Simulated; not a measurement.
# V_N-Be_Ga in GaN (F-43m), charge +2

Wanted: the geometry of V_N-Be_Ga at charge +2 in GaN (F-43m), and the states that it brings. We take a cell of 54 host atoms with 1 site emptied and Be put on another atom's site.

Method: plane-wave PAW DFT, r2SCAN; relaxation and single points of a defect supercell at fixed charge in a uniform background.

**1. Set-up**

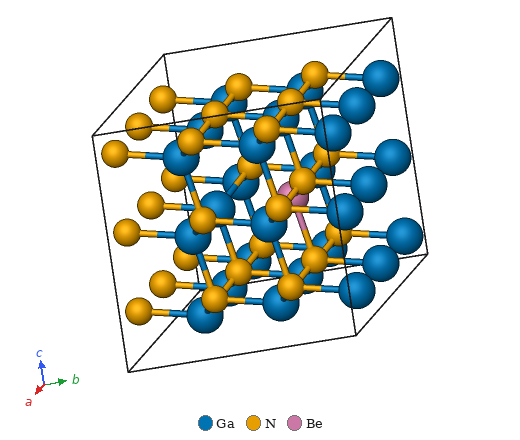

The starting structure, seen slightly off an axis (gallium blue, nitrogen orange, beryllium pink).

The cell holds 53 atoms: 26 Ga, 26 N and 1 Be. Its edges and angles: a = 9.542 Å, b = 9.542 Å, c = 9.542 Å, α = 60.0°, β = 60.0°, γ = 60.0°. It derives from GaN (space group F-43m). Nearest the centre at fractional (0.375, 0.542, 0.375): Be32 at 0.97 Å, N16 at 2.45 Å, N31 at 2.45 Å, Ga44 at 2.45 Å, N33 at 2.45 Å, Ga28 at 2.45 Å, Ga27 at 2.45 Å, N26 at 3.33 Å. The cell carries charge +2.

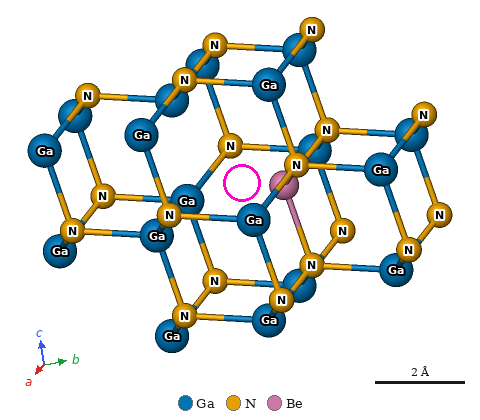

The atoms within 5 Å of the centre. A ring marks the centre wherever it is empty.

As a file:

```xyz
53
Lattice="0.0000 6.7473 6.7473 6.7473 0.0000 6.7473 6.7473 6.7473 0.0000" Properties=species:S:1:pos:R:3 pbc="T T T"
Ga    0.0000    0.0000    0.0000
N     1.1245    1.1245    1.1245
Ga    2.2491    2.2491    0.0000
N     3.3736    3.3736    1.1245
Ga    4.4982    4.4982    0.0000
N     5.6227    5.6227    1.1245
Ga    2.2491    0.0000    2.2491
N     3.3736    1.1245    3.3736
Ga    4.4982    2.2491    2.2491
N     5.6227    3.3736    3.3736
Ga    6.7473    4.4982    2.2491
N     7.8718    5.6227    3.3736
Ga    4.4982    0.0000    4.4982
N     5.6227    1.1245    5.6227
Ga    6.7473    2.2491    4.4982
N     7.8718    3.3736    5.6227
Ga    8.9964    4.4982    4.4982
N    10.1209    5.6227    5.6227
Ga    0.0000    2.2491    2.2491
N     1.1245    3.3736    3.3736
Ga    2.2491    4.4982    2.2491
N     3.3736    5.6227    3.3736
Ga    4.4982    6.7473    2.2491
N     5.6227    7.8718    3.3736
Ga    2.2491    2.2491    4.4982
N     3.3736    3.3736    5.6227
Ga    4.4982    4.4982    4.4982
Ga    6.7473    6.7473    4.4982
N     7.8718    7.8718    5.6227
Ga    4.4982    2.2491    6.7473
N     5.6227    3.3736    7.8718
Be    6.7473    4.4982    6.7473
N     7.8718    5.6227    7.8718
Ga    8.9964    6.7473    6.7473
N    10.1209    7.8718    7.8718
Ga    0.0000    4.4982    4.4982
N     1.1245    5.6227    5.6227
Ga    2.2491    6.7473    4.4982
N     3.3736    7.8718    5.6227
Ga    4.4982    8.9964    4.4982
N     5.6227   10.1209    5.6227
Ga    2.2491    4.4982    6.7473
N     3.3736    5.6227    7.8718
Ga    4.4982    6.7473    6.7473
N     5.6227    7.8718    7.8718
Ga    6.7473    8.9964    6.7473
N     7.8718   10.1209    7.8718
Ga    4.4982    4.4982    8.9964
N     5.6227    5.6227   10.1209
Ga    6.7473    6.7473    8.9964
N     7.8718    7.8718   10.1209
Ga    8.9964    8.9964    8.9964
N    10.1209   10.1209   10.1209
```

Known beforehand: the electronic dielectric constant, 6.00, and the static one, 10.56, computed on the host (DFPT, PBEsol, on the r2SCAN cell), and a cell off the functional's own equilibrium shifts the ionic part.

The cell's shortest repeat is 9.5 Å.

The run is spin-polarised, with the moment locked to 2 μB.

**2. Relaxation, r2SCAN**

Each atom starts 0.05 Å or so off its site in a random direction: a symmetric start keeps its symmetry, and would miss off-centre moves and Jahn–Teller distortions. Forces are taken on a 2×2×2 shifted mesh. The cell holds 2 electrons fewer than the neutral one, with a uniform background that keeps it neutral on the whole. The moment is locked at 2 μB to get this spin state; other moments, where tried, are runs of their own.

The input, qp2_M2.relax/input.yaml:

```yaml
crystal:
  lattice:
    - [0.0, 2.24909694, 2.24909694]
    - [2.24909694, 0.0, 2.24909694]
    - [2.24909694, 2.24909694, 0.0]
  atoms:
    - { symbol: Ga, position: [0.0, 0.0, 0.0] }
    - { symbol: "N", position: [0.25, 0.25, 0.25] }
  supercell: [3, 3, 3]
  defects: [{ vacancy: 27 }, { substitution: { at: 32, symbol: Be } }]
total_charge: 2
basis:
  ecutwfc: 500
  xc_grid: 2
hamiltonian:
  xc: r2scan
  pseudopotentials: { kind: paw, paw: { folder: soft_1 } }
kpoints:
  mp_grid: { grid: [2, 2, 2], shift: [0.5, 0.5, 0.5] }
magnetization:
  spin_polarized: true
  initial_magnetization: 2
  spin_locking: { lock_magnetization: hard }
scf:
  occupations: { method: fixed }
  max_iter: 80
output:
  forces: true
  charged_corrections:
    epsilon: 6.0
    static_epsilon: 10.56
    defect_position: [0.375, 0.541667, 0.375]
relax:
  f_tol: 0.02
  max_steps: 80
  random_displacement: { amplitude: 0.05, seed: 8912 }
checkpoint:
  write: "../qp2_M2.relax.run"
  compress: false
  write_wavefunctions: true
  write_every: 100000
```

Started as:

```
dft run input.yaml --threads 8 --pin off --max-ram 15073MiB --backend cpu --events-out ev --progress --plain --runs-dir out
```

Numbers of over 12 decimals in the logs are rounded to 6 here.

The program printed:

```text
[... repeated set-up lines and file paths are left out, and long positions are rounded to six places ...]
Warning: This run holds its total moment fixed (magnetization.spin_locking.lock_magnetization: hard) and mixes its density by anderson or broyden (scf.mixing.algorithm, typed or taken by auto). [...]
Engine: dft, aarch64-unknown-linux-gnu
Pseudopotentials: kind: paw
Pseudopotential: Ga, paw, valence charge 13, recommended cutoff 500 eV (meta_gga), soft_1/Ga.paw
Pseudopotential: N, paw, valence charge 5, recommended cutoff 500 eV (meta_gga), soft_1/N.paw
Pseudopotential: Be, paw, valence charge 2, recommended cutoff 500 eV (meta_gga), soft_1/Be.paw
Functional definition: r2SCAN
  parameter k0 = 0.174
  parameter k1 = 0.065
  parameter a1 = 4.9479
  exchange = r2scan_x(k0 = k0, k1 = k1, a1 = a1)
  correlation = r2scan_c
Crystal: 53 atoms, lattice volume = 614.353 Å³
Basis set: ecut = 500 eV, 15593 PW (Γ), exchange–correlation on 144×144×144 points (8 copies of the dense FFT grid, shifted against one another)
Bands: 288, of which v1, the nominal top of the filled ones, is band 234 counted from 1 (233 counted from 0)
Symmetry: 1 space group operations
k-points: 4 of 8 (time reversal used)
Non-local potential: Ga, projectors of the file, l = 0: 2, l = 1: 2, l = 2: 3, l = 3: 1
Non-local potential: N, projectors of the file, l = 0: 2, l = 1: 2, l = 2: 1
Non-local potential: Be, projectors of the file, l = 0: 2, l = 1: 2, l = 2: 1
PAW form: soft (Blöchl's): semilocal exchange-correlation on the pseudo side does not see the compensation charge
PAW frozen core: Ga, regenerated for the run's functional (the file was generated under x = pbe(κ = 0.804, μ = 0.219515), c = pbe(β = 0.066725))
PAW frozen core: N, regenerated for the run's functional (the file was generated under x = pbe(κ = 0.804, μ = 0.219515), c = pbe(β = 0.066725))
PAW frozen core: Be, regenerated for the run's functional (the file was generated under x = pbe(κ = 0.804, μ = 0.219515), c = pbe(β = 0.066725))
PAW one-centre angular grid: Ga, 590 points (default); XC on 160 Gauss nodes
PAW one-centre angular grid: N, 302 points (default); XC on 160 Gauss nodes
PAW one-centre angular grid: Be, 302 points (default); XC on 224 Gauss nodes
Initial density: superposition of atomic densities (chi_scale 0.1, normalization cell, long waves kept (reshape's long-wave potential 0.19 eV rms))
Starting moments: Σ|m| = 2 μB on 53 of 53 sites
Initial wavefunctions: pseudopotential atomic-orbital guess
Functional: x = r2scan, c = r2scan; τ floored in thin density (d = 2e-4 eV/Å³)
SCF iter   1: F=—  HF=-108710.550200 eV  |F-HF|=—  |Δ(HF+E_count)|=         —  Δρ=6.46e-2 (↑6.09e-2 ↓6.46e-2)  dr2=7.27e1  dr2_τ=1.75e0  dr2_m=1.38e-1  M=2.000 μB ∫|m|=2.052 μB  β_m=1.20  ethr=3.10e-3  ⟨swp⟩=4.0  Hψ=6083  notcnv=0  defer=400
preconditioner: auto → Resta (q_TF=auto, 2.607 Å⁻¹)  ε∞=4.2  [insulator: Δε(μ)=0.038 eV  Ē_g=18.001 eV  n_scr=168 (ndim 8)  ℏωp=32.4 eV  f_vac=0.000  ε∞_Penn≈4.2]
spin=Collinear: Resta preconditioning applied to the charge; magnetization (m = ρ↑ − ρ↓) channel mixes plain (no charge-response kernel on spin).
SCF iter   2: F=—  HF=-108697.285603 eV  |F-HF|=—  |Δ(HF+E_count)|=    1.33e1  Δρ=4.02e-2 (↑4.02e-2 ↓3.88e-2)  dr2=2.59e1  dr2_τ=9.92e-2  dr2_m=1.32e-2  M=2.000 μB ∫|m|=2.259 μB  β_m=1.20  ethr=3.10e-3  ⟨swp⟩=2.0  Hψ=4380  notcnv=0  defer=409  κ⁻¹=1.0e0(r=1)
SCF iter   3: F=—  HF=-108694.166966 eV  |F-HF|=—  |Δ(HF+E_count)|=    3.12e0  Δρ=1.76e-2 (↑1.65e-2 ↓1.76e-2)  dr2=3.98e0  dr2_τ=2.34e-2  dr2_m=1.15e-2  M=2.000 μB ∫|m|=2.351 μB  β_m=1.20  ethr=3.10e-3  ⟨swp⟩=2.4  Hψ=3770  notcnv=0  defer=410  κ⁻¹=7.7e-2(r=2)
SCF iter   4: F=—  HF=-108693.871334 eV  |F-HF|=—  |Δ(HF+E_count)|=   2.96e-1  Δρ=9.65e-3 (↑9.65e-3 ↓9.34e-3)  dr2=1.40e0  dr2_τ=1.13e-2  dr2_m=1.89e-3  M=2.000 μB ∫|m|=2.332 μB  β_m=1.20  ethr=8.51e-4  ⟨swp⟩=2.0  Hψ=2236  notcnv=0  defer=416  κ⁻¹=1.3e-2(r=3)
SCF iter   5: F=—  HF=-108693.740747 eV  |F-HF|=—  |Δ(HF+E_count)|=   1.31e-1  Δρ=2.67e-3 (↑2.67e-3 ↓2.39e-3)  dr2=1.28e-1  dr2_τ=1.31e-3  dr2_m=2.51e-3  M=2.000 μB ∫|m|=2.355 μB  β_m=1.20  ethr=2.99e-4  ⟨swp⟩=2.5  Hψ=3158  notcnv=0  defer=416  κ⁻¹=2.3e-3(r=4)
SCF iter   6: F=—  HF=-108693.785072 eV  |F-HF|=—  |Δ(HF+E_count)|=   4.43e-2  Δρ=2.20e-3 (↑1.97e-3 ↓2.20e-3)  dr2=5.02e-2  dr2_τ=2.86e-4  dr2_m=2.63e-4  M=2.000 μB ∫|m|=2.359 μB  β_m=1.20  ethr=2.74e-5  ⟨swp⟩=2.0  Hψ=3092  notcnv=0  defer=416  κ⁻¹=6.1e-4(r=5)
SCF iter   7: F=—  HF=-108693.809968 eV  |F-HF|=—  |Δ(HF+E_count)|=   2.49e-2  Δρ=1.41e-3 (↑1.41e-3 ↓1.23e-3)  dr2=1.95e-2  dr2_τ=1.02e-4  dr2_m=1.13e-4  M=2.000 μB ∫|m|=2.350 μB  β_m=1.20  ethr=1.07e-5  ⟨swp⟩=2.8  Hψ=3422  notcnv=0  defer=416  κ⁻¹=1.9e-4(r=6)
SCF iter   8: F=—  HF=-108693.819859 eV  |F-HF|=—  |Δ(HF+E_count)|=   9.89e-3  Δρ=4.04e-4 (↑2.95e-4 ↓4.04e-4)  dr2=1.81e-3  dr2_τ=1.99e-5  dr2_m=6.78e-5  M=2.000 μB ∫|m|=2.346 μB  β_m=1.20  ethr=4.17e-6  ⟨swp⟩=2.5  Hψ=3708  notcnv=0  defer=416  κ⁻¹=3.9e-5(r=7)
SCF iter   9: F=—  HF=-108693.819660 eV  |F-HF|=—  |Δ(HF+E_count)|=   1.99e-4  Δρ=1.42e-4 (↑1.20e-4 ↓1.42e-4)  dr2=2.19e-4  dr2_τ=2.18e-6  dr2_m=5.43e-6  M=2.000 μB ∫|m|=2.349 μB  β_m=1.20  ethr=3.86e-7  ⟨swp⟩=2.0  Hψ=3991  notcnv=0  defer=408  κ⁻¹=8.7e-6(r=8)
SCF iter  10: F=—  HF=-108693.820061 eV  |F-HF|=—  |Δ(HF+E_count)|=   4.01e-4  Δρ=9.02e-5 (↑8.94e-5 ↓9.02e-5)  dr2=6.66e-5  dr2_τ=7.97e-7  dr2_m=1.12e-6  M=2.000 μB ∫|m|=2.349 μB  β_m=1.20  ethr=4.69e-8  ⟨swp⟩=2.0  Hψ=3694  notcnv=0  defer=416  κ⁻¹=1.8e-6(r=8)
SCF iter  11: F=—  HF=-108693.820311 eV  |F-HF|=—  |Δ(HF+E_count)|=   2.49e-4  Δρ=5.32e-5 (↑5.02e-5 ↓5.32e-5)  dr2=2.12e-5  dr2_τ=2.75e-7  dr2_m=2.12e-7  M=2.000 μB ∫|m|=2.349 μB  β_m=1.20  ethr=1.42e-8  ⟨swp⟩=2.0  Hψ=3784  notcnv=0  defer=416  κ⁻¹=6.2e-6(r=8)
SCF iter  12: F=—  HF=-108693.820393 eV  |F-HF|=—  |Δ(HF+E_count)|=   8.23e-5  Δρ=2.71e-5 (↑2.68e-5 ↓2.71e-5)  dr2=7.83e-6  dr2_τ=6.33e-8  dr2_m=6.93e-8  M=2.000 μB ∫|m|=2.348 μB  β_m=1.20  ethr=2.14e-9  ⟨swp⟩=4.0  Hψ=6342  notcnv=0  κ⁻¹=1.9e-6(r=8)
SCF iter  13: F=-108693.820411 eV  HF=-108693.820411 eV  |F-HF|=6.41e-8  |Δ(HF+E_count)|=   1.84e-5  Δρ=1.22e-5 (↑1.12e-5 ↓1.22e-5)  dr2=2.45e-6  dr2_τ=1.33e-8  dr2_m=2.89e-8  M=2.000 μB ∫|m|=2.348 μB  ethr=1.67e-9  ⟨swp⟩=3.0  Hψ=6079  notcnv=0
SCF 1 converged in 13 iterations: F = -108693.820411 eV  dr2 = 2.45e-6
  greatest PAW one-centre occupation: 0.994 electrons in one spin orbital (limit 2), on the Ga atom at site 14 (counted from 0), in its partial waves of l = 2
[...]
SCF iter   3: F=—  HF=-108696.768401 eV  |F-HF|=—  |Δ(HF+E_count)|=   4.11e-5  Δρ=7.72e-5 (↑7.38e-5 ↓7.72e-5)  dr2=6.30e-5  dr2_τ=1.96e-7  dr2_m=7.11e-8  M=2.000 μB ∫|m|=2.254 μB  β_m=1.20  ethr=5.04e-8  ⟨swp⟩=2.0  Hψ=3666  notcnv=0  defer=390  κ⁻¹=1.3e-1(r=2)
SCF iter   4: F=—  HF=-108696.768360 eV  |F-HF|=—  |Δ(HF+E_count)|=   4.15e-5  Δρ=1.71e-5 (↑1.71e-5 ↓1.56e-5)  dr2=4.45e-6  dr2_τ=2.65e-8  dr2_m=9.41e-8  M=2.000 μB ∫|m|=2.254 μB  β_m=1.20  ethr=1.35e-8  ⟨swp⟩=2.0  Hψ=3717  notcnv=0  defer=390  κ⁻¹=3.1e-3(r=3)
SCF iter   5: F=—  HF=-108696.768363 eV  |F-HF|=—  |Δ(HF+E_count)|=   3.15e-6  Δρ=1.07e-5 (↑1.07e-5 ↓9.56e-6)  dr2=1.87e-6  dr2_τ=8.29e-9  dr2_m=1.33e-8  M=2.000 μB ∫|m|=2.254 μB  β_m=1.20  ethr=9.52e-10  ⟨swp⟩=2.0  Hψ=3613  notcnv=0  defer=390  κ⁻¹=1.2e-3(r=4)
SCF iter   6: F=—  HF=-108696.768364 eV  |F-HF|=—  |Δ(HF+E_count)|=   9.55e-7  Δρ=5.12e-6 (↑4.62e-6 ↓5.12e-6)  dr2=4.65e-7  dr2_τ=2.76e-9  dr2_m=1.67e-8  M=2.000 μB ∫|m|=2.254 μB  β_m=1.20  ethr=3.99e-10  ⟨swp⟩=2.8  Hψ=3795  notcnv=0  defer=390  κ⁻¹=4.3e-4(r=5)
SCF iter   7: F=—  HF=-108696.768364 eV  |F-HF|=—  |Δ(HF+E_count)|=   7.26e-8  Δρ=1.37e-6 (↑1.17e-6 ↓1.37e-6)  dr2=2.84e-8  dr2_τ=2.98e-10  dr2_m=9.61e-10  M=2.000 μB ∫|m|=2.254 μB  β_m=1.20  ethr=2.14e-11  ⟨swp⟩=1.1  Hψ=6123  notcnv=0  κ⁻¹=8.0e-5(r=6)
SCF iter   8: F=-108696.768364 eV  HF=-108696.768364 eV  |F-HF|=5.27e-8  |Δ(HF+E_count)|=   2.79e-8  Δρ=9.13e-7 (↑9.13e-7 ↓9.03e-7)  dr2=7.37e-9  dr2_τ=6.78e-11  dr2_m=6.92e-11  M=2.000 μB ∫|m|=2.254 μB  ethr=6.07e-12  ⟨swp⟩=2.6  Hψ=4374  notcnv=0
SCF 7 converged in 8 iterations: F = -108696.768364 eV  dr2 = 7.37e-9
relax step   7: F+E_penalty+E_count = -108696.76836416 eV  Δ(F+E_penalty+E_count) = -2.741e-4 eV  max|allowed force component| = 1.920e-3 eV/Å  Δτ_max = 0.0016 Å  (8 SCF iters, accepted)
NSCF: frozen V_eff on 4 k-points
the band table was solved once a step of the walk had ended and its energy, with any forces and stress, was formed, with the checks that follow a solve (9219 applications of the Hamiltonian). They found nothing against the state; [...]
iter 1 solved again at ethr=1.57e-12 eV; its pass at ethr=3.10e-3 eV (dr2=7.33e-9 eV) is discarded
SCF iter   1: F=—  HF=-108696.768364 eV  |F-HF|=—  |Δ(HF+E_count)|=         —  Δρ=9.13e-7 (↑9.13e-7 ↓9.02e-7)  dr2=7.34e-9  dr2_τ=6.82e-11  dr2_m=6.88e-11  M=2.000 μB ∫|m|=2.254 μB  β_m=1.20  ethr=1.57e-12  ⟨swp⟩=2.0  Hψ=7968  notcnv=0
SCF iter   2: F=-108696.768364 eV  HF=-108696.768364 eV  |F-HF|=2.89e-8  |Δ(HF+E_count)|=   2.79e-8  Δρ=7.59e-7 (↑7.31e-7 ↓7.59e-7)  dr2=4.69e-9  dr2_τ=3.47e-11  dr2_m=7.88e-12  M=2.000 μB ∫|m|=2.254 μB  ethr=1.57e-12  ⟨swp⟩=2.0  Hψ=4208  notcnv=0
SCF 8 converged in 2 iterations: F = -108696.768364 eV  dr2 = 4.69e-9
NSCF: frozen V_eff on 4 k-points
the band table was solved once a step of the walk had ended and its energy, with any forces and stress, was formed, with the checks that follow a solve (6926 applications of the Hamiltonian). They found nothing against the state; [...]
SCF converged after 2 iterations
Stability not checked: this state was not tested for a lower state beside it, because the mixer in use, unlike msr1, does not test its closes by its own steps (another_mixer; see scf.mixing.algorithm and scf.lower_state_search)
Magnetization: 2.0000 μB (235.0000 up, 233.0000 down)
Absolute magnetization: 2.2603 μB (∫|ρ↑−ρ↓|, with the PAW one-centre terms)
Spin contamination: 0.0044 ħ² per cell (⟨S²⟩ above its minimum at these occupations)
Per-site moments (μB) at R_I (Å): [(0.00150815, 0.801800), (0.037538, 0.801578), (0.00287249, 0.803456), [... 50 left out ...]
Free energy (F): -108696.768364 eV
Harris-Foulkes:  -108696.768364 eV  (|F-HF|=2.89e-8)
Internal energy: -108696.768364 eV  (E = F + TS)
E sigma→0 (E₀):  -108696.768364 eV
Fermi energy:    9.205217 (↑ 9.492465, ↓ 8.917969) eV
--- Per-component energies (eV) ---
  E_band       = -583.355463
  E_kinetic    = 6231.040644
  E_local      = -38670.076051  (includes V_loc(G=0)·N_el)
  E_nonlocal   = -1381.852408
  E_hartree    = 24202.870407
  E_xc         = -3006.155085
  E_vxc        = -3627.263676  (∫ρ·V_xc dr)
  E_paw        = -55726.083001  (= ΣΔE_a)
  E_vpaw       = -11739.061198  (= ΣTr[D̂ρ^β])
  E_aug_tail   = 0.000488  (compensation charges beyond the density's cutoff)
  E_vtau       = 198.116581  (kinetic-family band-sum trace: ∫τ·v_τ [+ j·A + Jᵃ·Aᵃ] dr)
  E_ewald      = -40328.752947
  E_core_change = -17.760411  (= ΣΔE_core)
  E_smearing   = -0.000000  (= −TS)
  E_closure    = -0.000000  (closes the sum)
  E_deformation_potential = 35.282552  (in the stress; not in F)
  Σ components = -108696.768364   (vs F -108696.768364, Δ=0.00e0)
--- Forces (eV/Å), atoms counted from 1 ---
  atom   1  Ga    -0.00132250    -0.00059445    -0.00133094
  atom   2  N     -0.00011787     0.00123038    -0.00013775
  [... 7 atoms left out ...]
  atom  10  N     -0.00031773    -0.00138639     0.00012066
  [... 5 atoms left out ...]
  atom  16  N     -0.00040942    -0.00073813    -0.00055771
  [... 9 atoms left out ...]
  atom  26  N     -0.00092835    -0.00074682     0.00106472
  atom  27  Ga     0.00064591     0.00162348     0.00100678
  atom  28  Ga    -0.00021314    -0.00019880    -0.00043621
  [... 2 atoms left out ...]
  atom  31  N      0.00044585     0.00080257    -0.00030478
  atom  32  Be    -0.00133868     0.00037425     0.00138704
  atom  33  N     -0.00060928     0.00010460     0.00030543
  [... 10 atoms left out ...]
  atom  44  Ga    -0.00029048     0.00030086     0.00075667
  [... 3 atoms left out ...]
  atom  48  Ga     0.00063094    -0.00009290     0.00007150
  [... 5 atoms left out ...]
  max |Σ_I F_I| component: 3.75e-3 eV/Å
--- Charged-cell corrections in eV (Makov–Payne, q = +2.000 e, ε = 10.560) ---
  F (periodic)     = -108696.768364  (uncorrected; the corrections below are reported, never added to it)
  E_corr1          = +0.926584  (monopole, q²α_M/2εL)
  F Makov-Payne    = -108695.841780  (F + E_corr1; no measured alignment; for a localised charge, not one spread in a band: unchecked)
  no potential alignment in this run, which stands beside a crystal: run the host's input off dft write-host-input, and read the two finished runs by dft place-levels (neither reads a slab, a wire or a sheet, whose cell leaves a vacuum)
--- Band table (eV; the first three rows and the last of 8) ---
  k-point 0 ↑: bands = ["-7.6535", "-7.2323", "-7.1055", "-7.0776", [... 280 left out ...] "18.3672", "18.5826", "18.7096", "19.1026"]
  k-point 1 ↑: bands = ["-7.4857", "-7.3397", "-7.2298", "-7.0925", [... 280 left out ...] "18.2161", "18.4450", "18.7050", "18.8217"]
  [... further k-points left out ...]
--- Relaxed structure (7 steps of the walk, 6 accepted, 0 SCFs on fresh bases) ---
  F+E_penalty+E_count = -108696.76836416 eV   max|allowed force component| = 1.920e-3 eV/Å
  atoms:
    - { symbol: Ga, position: [-0.000153, -0.000306, 0.000565] }
    - { symbol: N, position: [0.082255, 0.084714, 0.082983] }
    [... 7 atoms left out ...]
    - { symbol: N, position: [0.084375, 0.416579, 0.417629] }
    [... 5 atoms left out ...]
    - { symbol: N, position: [0.099873, 0.746138, 0.410042] }
    [... 9 atoms left out ...]
    - { symbol: N, position: [0.416887, 0.416576, 0.085118] }
    - { symbol: Ga, position: [0.328849, 0.322595, 0.329589] }
    - { symbol: Ga, position: [0.328819, 0.322662, 0.685688] }
    [... 2 atoms left out ...]
    - { symbol: N, position: [0.409294, 0.746127, 0.100608] }
    - { symbol: Be, position: [0.315024, 0.720586, 0.315792] }
    - { symbol: N, position: [0.409337, 0.746140, 0.410068] }
    [... 10 atoms left out ...]
    - { symbol: Ga, position: [0.684925, 0.322657, 0.329567] }
    [... 3 atoms left out ...]
    - { symbol: Ga, position: [0.660465, 0.668051, 0.005320] }
    [... 5 atoms left out ...]
```

The job ended after 7.7 min (8 threads of Arm Neoverse V2, shared host; peak memory 9.4 GiB; 56 min of CPU time).

(Part 1 of 2 ends here.)

[Logs are printed without paths, hosts, clocks, repeated set-up lines and the standing remarks that a program may print on its own settings, such as how far it seeks lower states.]

[Hosts, paths, dates, database ids (printed as entryN), source tags and the programs' standing remarks are cut or masked in the printed files.]

[A defect's name tells the site on which it was built; relaxed atoms can leave that site.]

[For some hosts the program warned that the k-mesh of the response run may be too coarse for force constants and the static dielectric constant; such warnings are not shown here.]
